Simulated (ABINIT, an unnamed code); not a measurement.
Two runs on SnS2 (P-3m1).

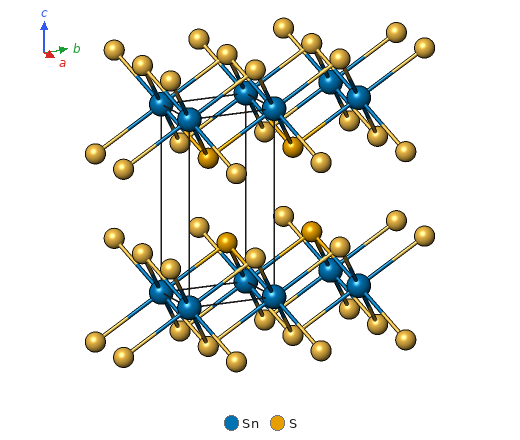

The structure (tin blue, sulfur orange). 1×2×1 cells are drawn. Some periodic images of atoms are drawn too.

```yaml
crystal:
  lattice:
    - [3.64560, 0.00000, 0.00000]
    - [-1.82280, 3.15718, 0.00000]
    - [0.00000, 0.00000, 5.89340]
  atoms:
    - { symbol: Sn, position: [0.00000, 0.00000, 0.00000] }
    - { symbol: S, position: [0.33333, 0.66667, 0.25224] }
    - { symbol: S, position: [0.66667, 0.33333, 0.74776] }
```

 The runs that relaxed it are not among those shown.

The first (ABINIT, G0W0 on PBE, norm-conserving files, 3×3×2 mesh, 194 bands, screening to 176.9 eV, Godby-Needs plasmon pole) moved the gap on the mesh from 1.88 eV to 2.76 eV.

What gap does the second give (ABINIT, G0W0 on PBE, norm-conserving files, 3×3×2 mesh, 194 bands, screening to 176.9 eV, Hybertsen-Louie plasmon pole)?

2.73 eV, that is −0.03 eV from the first. These two treatments agree here; that need not hold for other pole counts or grids.

In the G0W0 run levels were corrected at 2 k points alone, so a gap called «on the mesh» is the least over those, and an edge elsewhere would be missed.

A denser mesh or path gives a starting gap of 1.38 eV: the GW mesh misses a band edge, so its gaps are not the fundamental one.

Measured cost of this study's runs, whether or not they are used above (ABINIT, PBE, SnS2, 3 atoms, cutoff 38 Ha), all on 8 MPI ranks of Intel Xeon 6975P-C (Granite Rapids), shared host:

| run | k-mesh | bands | screening cutoff | frequencies | runs | wall time |
| --- | --- | --- | --- | --- | --- | --- |
| SCF | 6×6×4 | – | – | – | 1 | 15 s |
| states at fixed density | 3×3×2 | 460 | – | – | 1 | 94 s |
| screening | 3×3×2 | 194 | 6.5 Ha | plasmon pole | 1 | 29 s |
| G0W0 self-energy | 3×3×2 | 194 | 6.5 Ha | plasmon pole | 2 | 13 to 15 s each |

Each time is that of one step. Some steps read the files of earlier runs, which need not all be listed here.

[Paths, hosts, dates, memory and timing lines, banners, echoed tables and standing remarks are left out of the program output.]

[Logs are printed without paths, hosts, clocks, repeated set-up lines and the standing remarks that a program may print on its own settings, such as how far it seeks lower states.]

[Runs of the session that timed out or met a known fault of the program may be left out.]

[Hosts, paths, dates, database ids (printed as entryN), source tags and the programs' standing remarks are cut or masked in the printed files.]

[G0W0 gaps are taken among the corrected bands and points alone; a level outside them can change the order at an edge.]

[Where the unnamed code stands beside ABINIT at settings called matched, ABINIT's density can come from a denser mesh and the files from another edition; pairs whose starting gaps differed by over 0.03 eV were left out, so agreement reads better than it is.]
